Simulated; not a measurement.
C₁₂HCl: single-point calculation

The run: single-point calculation of C₁₂HCl (slab, 14 atoms in the cell). Method and program: DFT PBE, scalar-relativistic, plane waves, PAW, PAW set soft_1, no spin polarisation.

The structure derives from a Materials Project entry. Figures and captions count atoms from 1; the log counts them from 0 in places.

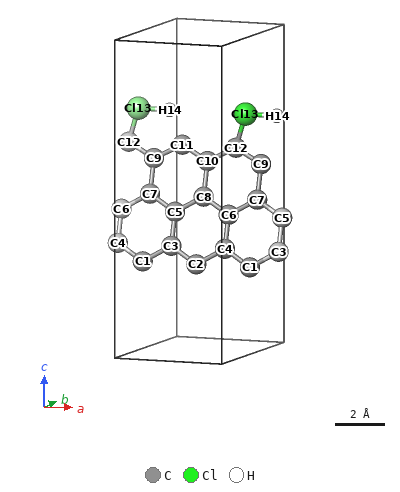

*The input geometry (ball-and-stick view of the cell of the calculation, with the vacuum cut short, seen slightly off an axis; neighbours outside the cell are drawn fainter; atoms are numbered from 1 in the order of the input). An atom can appear more than once, as a periodic image.*

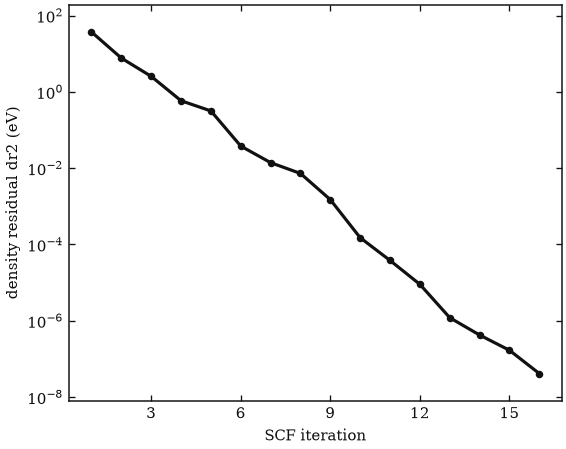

*Convergence of the self-consistent field: density residual dr2 against the SCF iteration.*

The residual falls at every step.

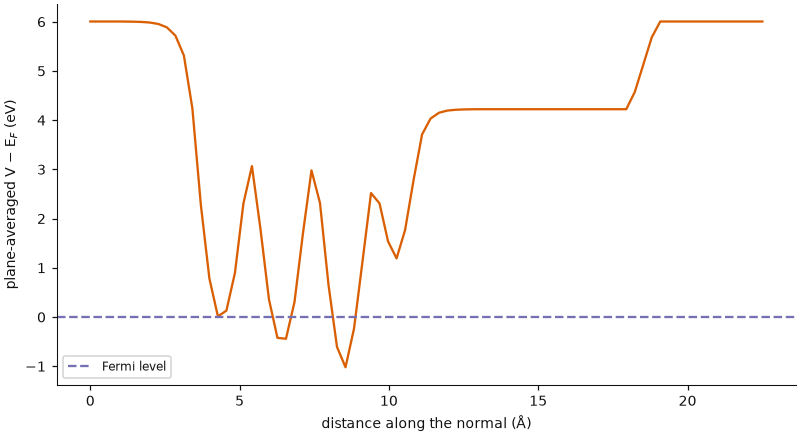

*Plane average of the electrostatic potential energy of an electron across the cell, from the Fermi level.*

The vacuum level lies 4.22 eV above the Fermi level on the upper side and 6.01 eV on the lower.

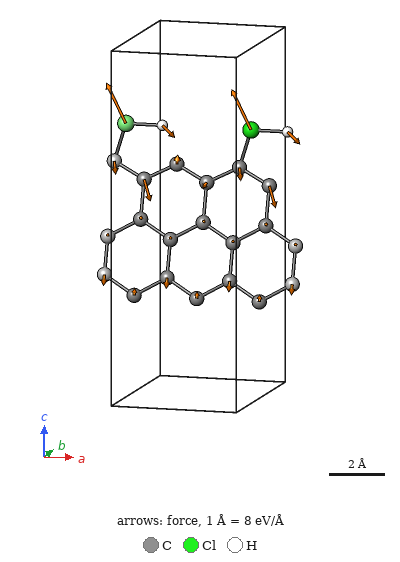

*Forces on the atoms as orange arrows (ball-and-stick view of the cell of the calculation, with the vacuum cut short, seen slightly off an axis; neighbours outside the cell are drawn fainter).*

The largest act on Cl13 (13.43 eV/Å); C9 (6.99 eV/Å); H14 (5.32 eV/Å); C12 (4.19 eV/Å). Atoms are counted from 1 in the order of the input and aren't labelled in the picture. The geometry is not a stationary point of this energy.

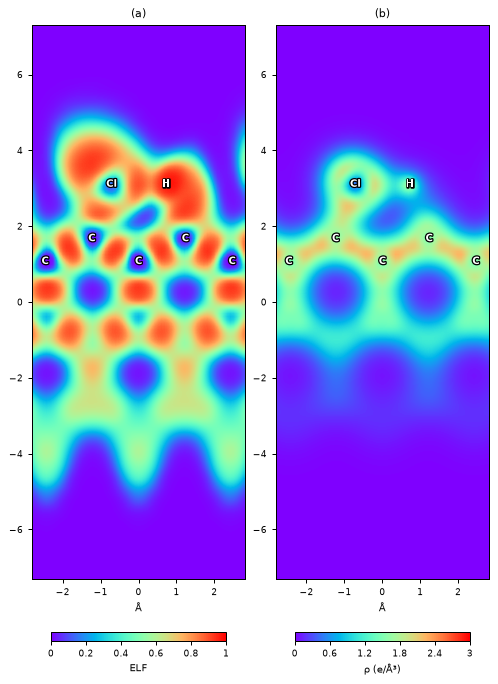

*(a) ELF; (b) valence pseudo-density on the (010) plane of the calculation cell, a cut from vacuum to vacuum.*

The section cuts through C, Cl and H sites. C–C (1.38 Å): ρ is about 2.1 e/Å³ halfway, a local maximum along the line; the ELF peaks at about 0.95 between the atoms (a shared electron pair). Cl–H (1.44 Å): the density is about 1.7 e/Å³ at the midpoint, with its minimum of 1.1 e/Å³ about 1.0 Å from Cl; the ELF climbs to about 0.95 towards the hydrogen, as it does in any bond to H; a covalent bond by its length. The density dies away to nearly zero in the vacuum. Core electrons are frozen (PAW), so the fields are smoothed inside the atomic spheres.

The input that produced these results follows, with the program's output.

Input
```yaml
crystal:
  lattice:
    - [4.9326910638, 0.0, 0.0]
    - [-1.233172766, 8.7858796652, 0.0]
    - [0.0, 0.0, 22.7907133601]
  atoms:
    - { symbol: C, position: [0.0197005045, 0.0788020181, 0.1755100833] }
    - { symbol: C, position: [0.5197005045, 0.0788020181, 0.1755100833] }
    - { symbol: C, position: [0.2746256306, 0.0985025226, 0.2058124649] }
    - { symbol: C, position: [0.7746256306, 0.0985025226, 0.2058124649] }
    - { symbol: C, position: [0.2844758829, 0.1379035317, 0.2664172282] }
    - { symbol: C, position: [0.7844758829, 0.1379035317, 0.2664172282] }
    - { symbol: C, position: [0.0392967129, 0.1571967721, 0.2959398811] }
    - { symbol: C, position: [0.5392967129, 0.1571967721, 0.2959398811] }
    - { symbol: C, position: [0.0496770087, 0.1987214849, 0.3592739166] }
    - { symbol: C, position: [0.5496770087, 0.1987214849, 0.3592739166] }
    - { symbol: C, position: [0.3040736953, 0.2163110607, 0.3857147085] }
    - { symbol: C, position: [0.8040736953, 0.2163110607, 0.3857147085] }
    - { symbol: Cl, position: [-0.0962879404, 0.1987214849, 0.4488983385] }
    - { symbol: H, position: [0.1956419578, 0.1987214849, 0.4488983385] }
basis:
  ecutwfc: 420
kpoints:
  mp_grid: { grid: [6, 3, 1] }
hamiltonian:
  xc: pbe
  pseudopotentials: { kind: paw, paw: { folder: soft_1 } }
scf:
  occupations: { method: gaussian, width: 0.1 }
output:
  forces: true
  eigenvalues: true
  write_density: true
  write_potential: true
  elf: true
  volumetric_format: npy
efield:
  axis: 3
  dipole_correction: true
  ramp_width: 0.04
```

Command:
```bash
dft run input.yaml --threads 1 --pin off --max-ram 3072MiB --backend cpu --events-out ev --progress --plain --runs-dir out
```

What the program printed
```
Engine: dft, aarch64-unknown-linux-gnu
Pseudopotentials: kind: paw
Pseudopotential: C, paw, valence charge 4, recommended cutoff 420 eV (normal), [file]
Pseudopotential: Cl, paw, valence charge 7, recommended cutoff 420 eV (normal), [file]
Pseudopotential: H, paw, valence charge 1, recommended cutoff 420 eV (normal), [file]
Functional definition: PBE
  parameter kappa = 0.804
  parameter beta = 0.06672455060314922
  exchange = pbe_x(kappa = kappa, mu = beta*pi^2/3)
  correlation = pbe_c(beta = beta)
Crystal: 14 atoms, lattice volume = 987.705 Å³
Basis set: ecut = 420 eV, 19263 PW (Γ), exchange–correlation on 72×120×320 points (8 copies of the dense FFT grid, shifted against one another)
Bands: 42, of which v1, the nominal top of the filled ones, is band 28 counted from 1 (27 counted from 0)
Symmetry: 1 space group operations
Space group: P1 (ITA 1), of the structure as read, at distance tolerance 1.0e-4 Å
k-points: 10 of 18 (time reversal used)
Non-local potential: C, projectors of the file, l = 0: 2, l = 1: 2, l = 2: 1
Non-local potential: Cl, projectors of the file, l = 0: 2, l = 1: 2, l = 2: 1
Non-local potential: H, projectors of the file, l = 0: 2, l = 1: 1
PAW form: soft (Blöchl's): semilocal exchange-correlation on the pseudo side does not see the compensation charge
PAW one-centre angular grid: C, 110 points (default); XC on 64 Gauss nodes
PAW one-centre angular grid: Cl, 110 points (default); XC on 64 Gauss nodes
PAW one-centre angular grid: H, 110 points (default); XC on 64 Gauss nodes
Initial density: superposition of atomic densities (neutral atoms: chi_scale 0, normalization atom)
Initial wavefunctions: pseudopotential atomic-orbital guess
Functional: x = pbe(κ = 0.804, μ = 0.2195149727645171), c = pbe(β = 0.06672455060314922)
SCF iter   1: F=—  HF=-4103.083463 eV  |F-HF|=—  |Δ(HF+E_count)|=         —  Δρ=4.72e-2  dr2=3.70e1  ethr=3.10e-3  p=0.000 e·Å  D=1.68e-7 V/Å  ΔV_dip=-0.00 eV  dr2_dipole=4.83e0  V_vac-E_F(+/−)=8.54/8.54 eV  ⟨swp⟩=9.1  Hψ=2545  notcnv=0  defer=46
efield: sawtooth ramp at fractional position 0.7922 (placed from the atoms, in the widest stretch of the axis that holds none; the zero of the levels goes with the place), width 0.0400; the density the first Hamiltonian is built on has a dipole p = 0.000 e·Å; the dipole correction subtracts the counter field D = 1.68e-7 V/Å, which shifts the + side's vacuum level by -0.00 eV against the − side's; the planar-averaged density in the ramp window peaks in size at 3.9e-7 e/Å³
preconditioner: auto → LDOS  [metal: Δε(μ)=0.055 eV  Ē_g=13.711 eV  σ=0.100 eV  W_gap=0.30  n_scr=86 (ndim 8)  ℏωp=8.5 eV  f_vac=0.776  D(μ)=11.16/eV (n_scr^D=44)  β→1.0]
SCF iter   2: F=—  HF=-4095.106493 eV  |F-HF|=—  |Δ(HF+E_count)|=    7.98e0  Δρ=1.78e-2  dr2=7.65e0  ethr=3.10e-3  p=0.319 e·Å  D=5.84e-2 V/Å  ΔV_dip=-1.33 eV  dr2_dipole=1.06e0  V_vac-E_F(+/−)=5.85/7.18 eV  ⟨swp⟩=4.1  Hψ=1072  notcnv=0  defer=75
SCF iter   3: F=—  HF=-4094.652647 eV  |F-HF|=—  |Δ(HF+E_count)|=   4.54e-1  Δρ=1.06e-2  dr2=2.54e0  ethr=3.10e-3  p=0.453 e·Å  D=8.31e-2 V/Å  ΔV_dip=-1.89 eV  dr2_dipole=1.37e-1  V_vac-E_F(+/−)=4.95/6.85 eV  ⟨swp⟩=4.2  Hψ=933  notcnv=0  defer=67
SCF iter   4: F=—  HF=-4094.351273 eV  |F-HF|=—  |Δ(HF+E_count)|=   3.01e-1  Δρ=5.54e-3  dr2=5.83e-1  ethr=3.10e-3  p=0.478 e·Å  D=8.75e-2 V/Å  ΔV_dip=-1.99 eV  dr2_dipole=4.37e-2  V_vac-E_F(+/−)=4.50/6.50 eV  ⟨swp⟩=4.0  Hψ=715  notcnv=0  defer=67
SCF iter   5: F=—  HF=-4094.318577 eV  |F-HF|=—  |Δ(HF+E_count)|=   3.27e-2  Δρ=3.80e-3  dr2=3.15e-1  ethr=1.04e-3  p=0.444 e·Å  D=8.13e-2 V/Å  ΔV_dip=-1.85 eV  dr2_dipole=1.59e-2  V_vac-E_F(+/−)=4.44/6.30 eV  ⟨swp⟩=4.2  Hψ=808  notcnv=0  defer=64
SCF iter   6: F=—  HF=-4094.279329 eV  |F-HF|=—  |Δ(HF+E_count)|=   3.92e-2  Δρ=1.35e-3  dr2=3.78e-2  ethr=5.63e-4  p=0.433 e·Å  D=7.93e-2 V/Å  ΔV_dip=-1.81 eV  dr2_dipole=1.99e-3  V_vac-E_F(+/−)=4.26/6.07 eV  ⟨swp⟩=3.9  Hψ=680  notcnv=0  defer=63
SCF iter   7: F=—  HF=-4094.276537 eV  |F-HF|=—  |Δ(HF+E_count)|=   2.79e-3  Δρ=9.04e-4  dr2=1.39e-2  ethr=6.76e-5  p=0.432 e·Å  D=7.91e-2 V/Å  ΔV_dip=-1.80 eV  dr2_dipole=1.92e-4  V_vac-E_F(+/−)=4.22/6.02 eV  ⟨swp⟩=2.5  Hψ=497  notcnv=0  defer=63
SCF iter   8: F=—  HF=-4094.275465 eV  |F-HF|=—  |Δ(HF+E_count)|=   1.07e-3  Δρ=6.33e-4  dr2=7.25e-3  ethr=2.48e-5  p=0.427 e·Å  D=7.83e-2 V/Å  ΔV_dip=-1.78 eV  dr2_dipole=3.97e-4  V_vac-E_F(+/−)=4.21/5.99 eV  ⟨swp⟩=2.7  Hψ=649  notcnv=0  defer=63
SCF iter   9: F=—  HF=-4094.274780 eV  |F-HF|=—  |Δ(HF+E_count)|=   6.85e-4  Δρ=3.04e-4  dr2=1.49e-3  ethr=1.29e-5  p=0.427 e·Å  D=7.81e-2 V/Å  ΔV_dip=-1.78 eV  dr2_dipole=2.11e-5  V_vac-E_F(+/−)=4.21/5.99 eV  ⟨swp⟩=2.3  Hψ=545  notcnv=0  defer=63
SCF iter  10: F=—  HF=-4094.274758 eV  |F-HF|=—  |Δ(HF+E_count)|=   2.17e-5  Δρ=1.02e-4  dr2=1.50e-4  ethr=2.66e-6  p=0.427 e·Å  D=7.82e-2 V/Å  ΔV_dip=-1.78 eV  dr2_dipole=3.16e-6  V_vac-E_F(+/−)=4.22/6.01 eV  ⟨swp⟩=2.2  Hψ=525  notcnv=0  defer=63
SCF iter  11: F=—  HF=-4094.274763 eV  |F-HF|=—  |Δ(HF+E_count)|=   5.01e-6  Δρ=4.85e-5  dr2=3.80e-5  ethr=2.68e-7  p=0.427 e·Å  D=7.83e-2 V/Å  ΔV_dip=-1.78 eV  dr2_dipole=1.69e-6  V_vac-E_F(+/−)=4.22/6.01 eV  ⟨swp⟩=2.0  Hψ=599  notcnv=0  defer=63
SCF iter  12: F=—  HF=-4094.274808 eV  |F-HF|=—  |Δ(HF+E_count)|=   4.51e-5  Δρ=2.38e-5  dr2=8.99e-6  ethr=6.79e-8  p=0.427 e·Å  D=7.83e-2 V/Å  ΔV_dip=-1.78 eV  dr2_dipole=5.22e-7  V_vac-E_F(+/−)=4.22/6.01 eV  ⟨swp⟩=2.5  Hψ=673  notcnv=0  defer=63
SCF iter  13: F=—  HF=-4094.274810 eV  |F-HF|=—  |Δ(HF+E_count)|=   1.69e-6  Δρ=9.17e-6  dr2=1.20e-6  ethr=1.61e-8  p=0.427 e·Å  D=7.82e-2 V/Å  ΔV_dip=-1.78 eV  dr2_dipole=2.12e-10  V_vac-E_F(+/−)=4.22/6.01 eV  ⟨swp⟩=2.5  Hψ=617  notcnv=0  defer=63
SCF iter  14: F=—  HF=-4094.274810 eV  |F-HF|=—  |Δ(HF+E_count)|=   5.83e-7  Δρ=5.56e-6  dr2=4.22e-7  ethr=2.15e-9  p=0.427 e·Å  D=7.82e-2 V/Å  ΔV_dip=-1.78 eV  dr2_dipole=5.00e-10  V_vac-E_F(+/−)=4.22/6.01 eV  ⟨swp⟩=2.8  Hψ=590  notcnv=0  defer=63
SCF iter  15: F=—  HF=-4094.274811 eV  |F-HF|=—  |Δ(HF+E_count)|=   2.80e-7  Δρ=3.39e-6  dr2=1.68e-7  ethr=7.53e-10  p=0.427 e·Å  D=7.82e-2 V/Å  ΔV_dip=-1.78 eV  dr2_dipole=3.69e-9  V_vac-E_F(+/−)=4.22/6.01 eV  ⟨swp⟩=2.4  Hψ=643  notcnv=0  defer=63
SCF iter  16: F=-4094.274811 eV  HF=-4094.274811 eV  |F-HF|=7.63e-8  |Δ(HF+E_count)|=   1.71e-7  Δρ=1.65e-6  dr2=4.12e-8  ethr=1.79e-10  p=0.427 e·Å  D=7.82e-2 V/Å  ΔV_dip=-1.78 eV  dr2_dipole=1.14e-9  V_vac-E_F(+/−)=4.22/6.01 eV  ⟨swp⟩=34.5  Hψ=5335  notcnv=0
SCF 1 converged in 16 iterations: F = -4094.274811 eV  dr2 = 4.12e-8
  greatest PAW one-centre occupation: 0.906 electrons in one spin orbital (limit 2), on the Cl atom at site 12 (counted from 0), in its partial waves of l = 0
WARN: The output density's exchange-correlation potential varies sharply where the density is thin. Do not read a vacuum level from v_tot or v_xc, or from such a field of the output density. On a cell that repeats whose density bears no net charge and no dipole along the vacuum's axis use v_es (v_loc + v_h of the components); under efield.dipole_correction with no amplitude use v_es + v_field, which holds any external_charges[].barrier, or the levels of the report's work_function block, which leave it out; under a non-zero efield.amplitude the vacuum is tilted and has no level; on a cell that repeats and bears such a dipole with no correction it is tilted too, and efield.dipole_correction with no amplitude gives each side of its ramp a level where efield: is served; in a cell that repeats whose density bears a net charge (total_charge, or a fill off its count) it is curved and has none; of a slab under crystal.periodic whose density bears no net charge use v_es, which has a level on each side, short of where the two are joined; of another it falls or rises all the way out and has none; of a slab beside external_charges read slab_vacuum_level instead, which it has where they leave it neutral. The grid or the basis barely resolves most such structure, and the values can differ between equally converged runs; as a rule a tighter scf.convergence.dr2_threshold does not remove it. Where the density itself ripples (under the LDA too) a higher basis.ecutwfc lessens it. The files hold the spikes' plane waves up to the density's cutoff. Files: v_tot_of_output_density and the like, and their columns of v_z.tsv (output.write_potential); v_xc_of_output_density and the like, and their columns of v_comp_z.tsv (output.write_potential_components). Measured: with its Gaussian average of σ = 0.25 Å subtracted twice, the exchange-correlation potential is over 0.1 eV at 3767 of the grid points where the equally averaged density (valence and model cores) is under 1e-3 e/Å³, and 0.996 eV at the most among them, at an averaged density of 7.9e-6 e/Å³. The input density's (outcome.potential() and, of a run that writes arrays, v_tot and v_xc) is over 0.1 eV, so measured, at 3792 points of its own thin density, 1.12 eV at the most. See output.write_potential in the manual, Limitations
SCF converged after 16 iterations
Free energy (F): -4094.274811 eV
Harris-Foulkes:  -4094.274811 eV  (|F-HF|=7.63e-8)
Internal energy: -4094.218912 eV  (E = F + TS)
E sigma→0 (E₀):  -4094.246861 eV
Entropy (-TS):   -0.055899 eV (-3.993 meV/atom)
Fermi energy:    -3.545240 eV
Dipole field:    D = 0.078183 V/Å  (p = 0.426754 e·Å, saw-weighted, corrected)
Work function:   Φ+ = 4.2237 eV   Φ− = 6.0056 eV
Levels:          The Fermi level and band energies are counted from a zero that moves with the ramp; work functions are not
--- Per-component energies (eV) ---
  E_band       = -670.219058
  E_kinetic    = 1222.677907
  E_local      = -18675.073217  (includes V_loc(G=0)·N_el)
  E_nonlocal   = 317.962113
  E_hartree    = 8688.298846
  E_xc         = -675.880922
  E_vxc        = -816.374740  (∫ρ·V_xc dr)
  E_paw        = -1860.116053  (= ΣΔE_a)
  E_vpaw       = -96.725813  (= ΣTr[D̂ρ^β])
  E_aug_tail   = -0.000491  (compensation charges beyond the density's cutoff)
  E_efield     = 0.016682  (sawtooth field / dipole correction)
  E_vefield    = 0.715639  (∫n·V_field dr)
  E_ewald      = 6887.896223
  E_smearing   = -0.055899  (= −TS)
  E_closure    = -0.000000  (closes the sum)
  Σ components = -4094.274811   (vs F -4094.274811, Δ=0.00e0)
--- Forces (eV/Å), atoms counted from 1 ---
  atom   1  C      0.00864907     0.50424009     2.10224399
  atom   2  C     -0.00123468     0.50434335     2.08465798
  atom   3  C      0.05106901    -0.84144110    -3.29311151
  atom   4  C     -0.00823945    -0.83692261    -3.40535821
  atom   5  C      0.01084931     0.26253620     1.09076576
  atom   6  C     -0.00289536     0.21092560     0.96803586
  atom   7  C      0.02815667     0.62960871     1.03256202
  atom   8  C      0.38138982     0.48759969     0.83107988
  atom   9  C      2.09935849    -0.21227106    -6.65917847
  atom  10  C     -1.26096356    -0.32683763    -1.92997153
  atom  11  C      0.47965216    -0.56214167     3.04683657
  atom  12  C      0.55970780    -0.33670013    -4.14320690
  atom  13  Cl    -6.06596785    -0.34037931    11.97375144
  atom  14  H      3.72046810     0.85740220    -3.69907321
  max |Σ_I F_I| component: 3.77e-5 eV/Å
--- Band table (eV; the first three rows and the last of 10) ---
  k-point 0: bands = ["-24.5246", "-22.0204", "-20.1632", "-18.1693", "-18.0540", "-17.9430", "-16.8777", "-16.4231", "-14.7994", "-14.6696", "-13.9354", "-12.7404", "-11.3138", "-10.8725", "-10.5809", "-10.1133", "-9.6632", "-9.6176", "-8.5417", "-7.9967", "-7.4598", "-6.8475", "-6.1998", "-5.6631", "-5.5909", "-4.7416", "-3.8812", "-3.6711", "-3.4348", "-2.6356", "-1.3550", "-0.7476", "-0.2557", "-0.0060", "0.4040", "0.8761", "1.2678", "1.7984", "1.8373", "2.1283", "2.2839", "2.6599"]
  k-point 1: bands = ["-24.5247", "-22.0205", "-20.1632", "-18.1693", "-18.0540", "-17.9430", "-16.8777", "-16.4231", "-14.7994", "-14.6696", "-13.9354", "-12.7404", "-11.3138", "-10.8727", "-10.5809", "-10.1133", "-9.6634", "-9.6176", "-8.5417", "-7.9968", "-7.4598", "-6.8475", "-6.1999", "-5.6631", "-5.5909", "-4.7414", "-3.8812", "-3.6718", "-3.4343", "-2.6356", "-1.3555", "-0.7472", "-0.1844", "0.0677", "0.5357", "1.0064", "1.1844", "1.5175", "1.6898", "1.9263", "2.2574", "2.2948"]
  k-point 2: bands = ["-24.5062", "-21.9111", "-20.0989", "-19.2255", "-18.0561", "-17.7920", "-16.5611", "-15.7822", "-15.4150", "-14.0252", "-13.3623", "-12.8838", "-11.3793", "-10.7800", "-10.5771", "-10.1487", "-9.8088", "-9.5600", "-9.0132", "-7.9774", "-7.4745", "-7.3168", "-6.7378", "-6.0837", "-5.4388", "-4.6864", "-3.8447", "-3.5068", "-3.4375", "-2.7661", "-1.2010", "-0.1606", "0.0222", "0.4293", "0.5728", "1.0363", "1.4338", "1.8928", "1.9480", "2.2243", "2.4481", "2.7672"]
  k-point 9: bands = ["-24.4489", "-21.1206", "-20.9383", "-19.6296", "-19.1241", "-17.4258", "-17.1201", "-14.6400", "-13.5956", "-13.3161", "-12.8580", "-12.3947", "-11.7627", "-11.1656", "-10.6201", "-10.4282", "-10.1321", "-9.8697", "-9.1436", "-8.8783", "-8.5779", "-7.8528", "-7.2625", "-6.5397", "-5.2459", "-4.9634", "-4.5040", "-3.6215", "-3.6038", "-1.0440", "-0.6641", "0.2018", "1.2235", "1.4071", "1.7430", "1.9943", "2.1378", "2.3537", "2.5216", "2.7494", "2.7938", "2.8746"]
```

Summary

- outcome: converged
- electrons treated: 56
- free energy: −4094.2748 eV
- work function, top face: 4.22 eV
- work function, bottom face: 6.01 eV
- Fermi energy: −3.545 eV
- gap on the k-point mesh: none (metallic)
- work function (upper face): 4.22 eV
- largest force (length of the vector): 13.427 eV/Å
- hardware: 1 thread of Arm Neoverse V1, 24 GiB of memory available, shared host
- wall time: 78 s
- peak memory: 0.89 GiB

Warnings of the run: the exchange-correlation potential is rough where the density is thin.
